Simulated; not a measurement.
# Ta_Al in Al2HgS4 (I-4), charge 0, part 2 of 2

Aim: the structure, spin and electronic states of Ta_Al in Al2HgS4 (I-4) with charge 0. The model is a cell of 56 host atoms with 1 Al taken out and 1 Ta put in.

Plane-wave PAW DFT, PBEsol; relaxation and single points of a defect supercell.

So far: The starting structure; Relaxing the atoms, PBEsol.

### 3. Single point on the relaxed structure

Level of this step: plane-wave PAW DFT, PBEsol; single point of a neutral defect supercell on the structure relaxed with PBEsol.

This run also reports how far each state near the gap is spread.

q0.point/input.yaml

```yaml
crystal:
  checkpoint: "../q0.relax.run"
  host: checkpoint
basis:
  ecutwfc: 420
  xc_grid: 2
hamiltonian:
  xc: pbesol
kpoints:
  mp_grid: { grid: [1, 1, 1], shift: [0.25, 0.25, 0.25] }
scf:
  occupations: { method: fixed }
  max_iter: 100
output:
  forces: true
  eigenvalues: true
  charged_corrections:
    epsilon: [6.12, 6.12, 5.71]
    static_epsilon: [10.48, 10.48, 9.47]
    defect_position: [0.625, 0.375, 0.75]
  eigenstates: { localisation: true }
  populations: true
  band_densities: [{ bands: [v1, v1] }, { bands: [c1, c1] }]
  write_density: true
  write_potential: true
  volumetric_format: npy
checkpoint:
  read: "../q0.relax.run"
  write: "../q0.point.run"
  compress: false
  write_wavefunctions: false
  write_every: 100000
```

Started as:

```bash
> dft run input.yaml --threads 4 --pin off --max-ram 6594MiB --backend cpu --events-out ev --progress --plain --runs-dir out
```

Numbers of over 12 decimals in the logs are rounded to 6 here.

Log:

```text
[...]
crystal.checkpoint: the structure is that of <dir>, a `relax` run, at its step 6: its result, under pbesol at a charge of 0 e; 56 atoms read, 0 with a starting moment; crystal.structure_sha256 for this input is
[...]
Crystal: 56 atoms, lattice volume = 1238.615 Å³
Basis set: ecut = 420 eV, 24211 PW (Γ), exchange–correlation on 180×180×180 points (8 copies of the dense FFT grid, shifted against one another)
Bands: 261, of which v1, the nominal top of the filled ones, is band 205 counted from 1 (204 counted from 0)
Symmetry: 1 space group operations
[...]
k-points: 1
[...]
SCF iter   1: F=—  HF=-155379.396566 eV  |F-HF|=—  |Δ(HF+E_count)|=         —  Δρ=8.61e-7  dr2=1.18e-8  ethr=9.05e-12  ⟨swp⟩=3.0  Hψ=639  notcnv=0
[...]
SCF iter   2: F=-155379.396566 eV  HF=-155379.396566 eV  |F-HF|=9.60e-10  |Δ(HF+E_count)|=  2.33e-10  Δρ=3.28e-7  dr2=2.42e-9  ethr=2.87e-12  ⟨swp⟩=8.0  Hψ=1214  notcnv=0
SCF 1 converged in 2 iterations: F = -155379.396566 eV  dr2 = 2.42e-9
[...]
SCF converged after 2 iterations
Free energy (F): -155379.396566 eV
[...]
Internal energy: -155379.396566 eV  (E = F + TS)
E sigma→0 (E₀):  -155379.396566 eV
Fermi energy:    7.520987 eV
[...]
--- Forces (eV/Å), atoms counted from 1 ---
  atom   1  Al    -0.00049291     0.00268958     0.00065916
  atom   2  Al    -0.00021512     0.00007240     0.00212657
  [... 6 atoms left out ...]
  atom   9  Al     0.00127749     0.00180026     0.00069344
  [... 4 atoms left out ...]
  atom  14  S      0.00011479    -0.00073266    -0.00030629
  [... 2 atoms left out ...]
  atom  17  Hg     0.00092858    -0.00399735    -0.00109726
  [... 12 atoms left out ...]
  atom  30  Al     0.00040894    -0.00316563     0.00067979
  [... 5 atoms left out ...]
  atom  36  Ta    -0.00147462    -0.00198462     0.00354942
  atom  37  Al     0.00108971    -0.00036091    -0.00148414
  [... 1 atom left out ...]
  atom  39  S     -0.00044997     0.00121047    -0.00102430
  [... 1 atom left out ...]
  atom  41  S     -0.00267651    -0.00110954    -0.00037729
  [... 2 atoms left out ...]
  atom  44  Al    -0.00122044    -0.00007283    -0.00063079
  [... 9 atoms left out ...]
  atom  54  S      0.00329849    -0.00295967    -0.00063671
  [... 2 atoms left out ...]
  max |Σ_I F_I| component: 5.35e-6 eV/Å
--- Band table (eV) ---
[...]
--- Löwdin populations: 56 sites ---
  site symbol       q [e]
     0     Al      2.4730
     1     Al      2.4489
  [... 6 atoms left out ...]
     8     Al      2.4640
  [... 4 atoms left out ...]
    13      S      6.3399
  [... 2 atoms left out ...]
    16     Hg     18.9086
  [... 12 atoms left out ...]
    29     Al      2.4641
  [... 5 atoms left out ...]
    35     Ta     12.4347
    36     Al      2.4640
  [... 1 atom left out ...]
    38      S      6.3399
  [... 1 atom left out ...]
    40      S      6.3396
  [... 2 atoms left out ...]
    43     Al      2.4641
  [... 9 atoms left out ...]
    53      S      6.3402
  [... 2 atoms left out ...]
  spilling = 0.009625 (of n_electrons = 410.000000)
--- Band densities, each state counted as filled ---
  window                                       electrons  max residual (eV)  cut levels
  bands: [v1, v1]                               2.000000             1.1e-9           0
  bands: [c1, c1]                               2.000000             2.2e-5           0
```

Run time: 17 s. Hardware: 4 threads of Arm Neoverse V1, shared host; peak memory 2.1 GiB; 63 s of CPU time.

From eigenstates.tsv, first k-point; energies on the run's zero. The participation number counts the atoms that a state is spread over, of 56; bands count from 0.

```csv
spin,band,energy (eV),occupation,participation,largest share on,share
both,199,4.971,2.00,36.6,S33,0.04
both,200,5.005,2.00,35.7,S13,0.05
both,201,5.013,2.00,33.7,S28,0.05
both,202,5.025,2.00,29.4,S21,0.07
both,203,5.033,2.00,37.8,S19,0.04
both,204,7.521,2.00,5.9,Ta36,0.39
both,205,7.787,0.00,6.5,Ta36,0.37
both,206,8.165,0.00,22.8,Ta36,0.13
both,207,8.258,0.00,29.7,Ta36,0.08
both,208,8.300,0.00,30.4,Ta36,0.09
both,209,8.351,0.00,34.4,Hg10,0.06
```

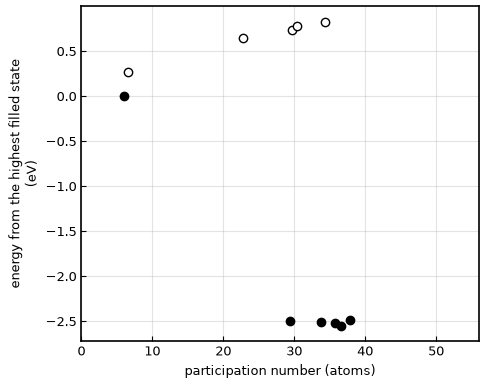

States next to the filling edge at the first k-point: energy against spread. Filled marks are occupied, open marks empty.

Under PBEsol at one point at (¼, ¼, ¼), the highest filled state is spread over 6 of 56 atoms, and the lowest empty one, 0.27 eV above it, is spread over 7 of 56 atoms.

Valence electrons by atom (Löwdin), nearest atoms first, with the excess over far atoms of the same element, which can also hold differences between inequivalent host sites (the log counts sites from 0):

```csv
atom,distance from the centre (Å),electrons,excess
Ta36,0.01,12.435,-
S39,2.30,6.340,-0.096
S54,2.30,6.340,-0.096
S41,2.31,6.340,-0.097
S14,2.31,6.340,-0.096
Al37,3.82,2.464,-0.002
Al44,3.82,2.464,-0.002
Al30,3.83,2.464,-0.002
```

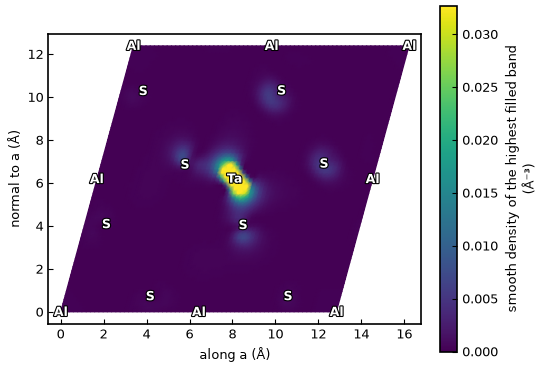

Smooth density of the highest filled band in the ab plane at fractional z = 0.750, through the centre, with atoms of Al and S and Ta within 0.45 Å of it.

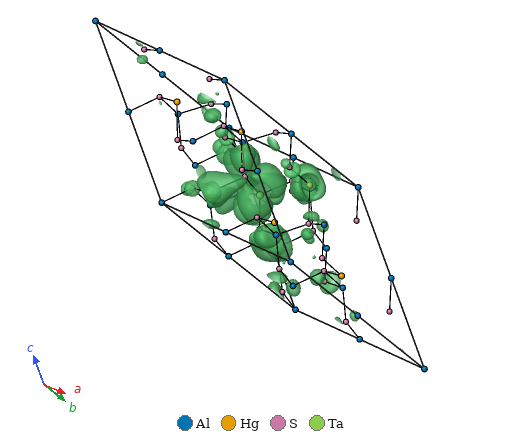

Surface of smooth density of the highest filled band = 0.0049 Å⁻³, which holds about 70 % of the integral of its size. Bonds to atoms that aren't drawn are left out.

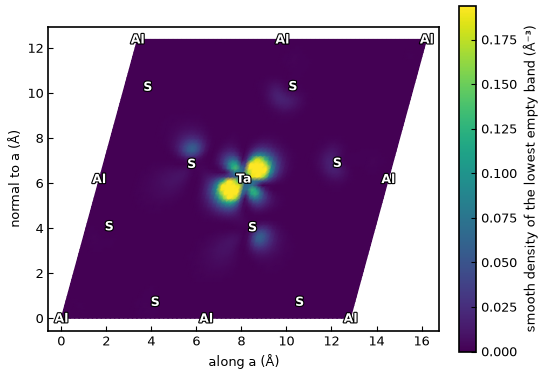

Smooth density of the lowest empty band in the ab plane at fractional z = 0.750, through the centre, with atoms of Al and S and Ta within 0.45 Å of it.

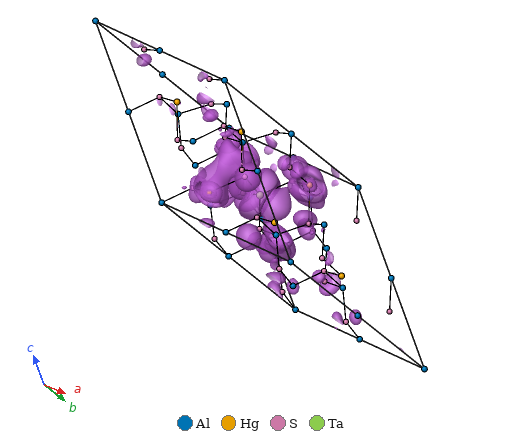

Surface of smooth density of the lowest empty band = 0.004 Å⁻³, which holds about 70 % of the integral of its size. Bonds to atoms that aren't drawn are left out.

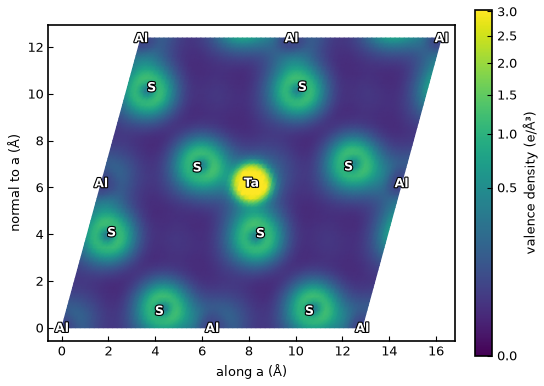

Valence density in the ab plane at fractional z = 0.750, through the centre, with atoms of Al and S and Ta within 0.45 Å of it. It is the smooth field of the valence electrons, not physical close to the nuclei. The colour scale is stretched toward low values.

From the caveats of place-levels on the PBEsol run of this state at one point at (¼, ¼, ¼), each cut to its opening words:

- charge 0: a band-filling correction moves a carrier to the host's band edge, which changes its energy by -0.073 eV
- charge 0: its displacements don't fall off away from the defect: farther atoms stand 0.041 Å off the host's places

### 4. What came out

* charge: 0
* total moment: none, the run has no spin polarisation
* energy gained in the first finished relaxation of this state as set up: 1.23 eV, from the randomly displaced start
* largest displacement from the ideal sites: 0.10 Å
* neighbours of Ta36: S 2.30, S 2.30, S 2.30, S 2.30, Al 3.83, Al 3.83, Al 3.83, Al 3.83, Hg 3.85, Hg 3.85, Hg 3.85, Hg 3.85 Å
* move of Ta36 off its site: 0.00 Å
* highest filled state at the first k-point: spread over 6 of 56 atoms
* lowest empty state at the first k-point: 0.27 eV above it, spread over 7 of 56 atoms

At charge 0 the cell relaxes by 1.23 eV from its start (a figure that depends in part on that start) in its first finished relaxation; after the last one (PBEsol) atoms stand up to 0.10 Å from the ideal sites; at the first k-point the highest filled state is spread over 6 of 56 atoms and the lowest empty one lies 0.27 eV above it. place-levels (PBEsol) holds charge 0 at 0 μB, and puts (+1/0) at 2.16 eV (with band filling) (no change of the lowest state) and (0/−1) at 2.14 eV (with band filling) (no change of the lowest state) above the valence top, with a gap of 2.14 eV. The energy fell by 1.230 eV from the randomly displaced start; against the sites as typed, Hg17 ends farthest off, by 0.10 Å, once the mean shift is taken out. Under PBEsol at one point at (¼, ¼, ¼), the place-levels run that reads this state adds a band-filling term of -0.07 eV, which it does where it finds carriers beyond a band edge of the host. Filled and empty levels lie under 1 eV apart, and no spin-polarised run was made, so a triplet could lie lower. Keep in mind: one k-point off the zone centre stands for the whole zone; PBEsol makes the gap too small and tends to spread out bound carriers; spin–orbit coupling, which can matter with heavy atoms, is left out.

[Logs are printed without paths, hosts, clocks, repeated set-up lines and the standing remarks that a program may print on its own settings, such as how far it seeks lower states.]

[Hosts, paths, dates, database ids (printed as entryN), source tags and the programs' standing remarks are cut or masked in the printed files.]

[A defect's name tells the site on which it was built; relaxed atoms can leave that site.]

[For some hosts the program warned that the k-mesh of the response run may be too coarse for force constants and the static dielectric constant; such warnings are not shown here.]
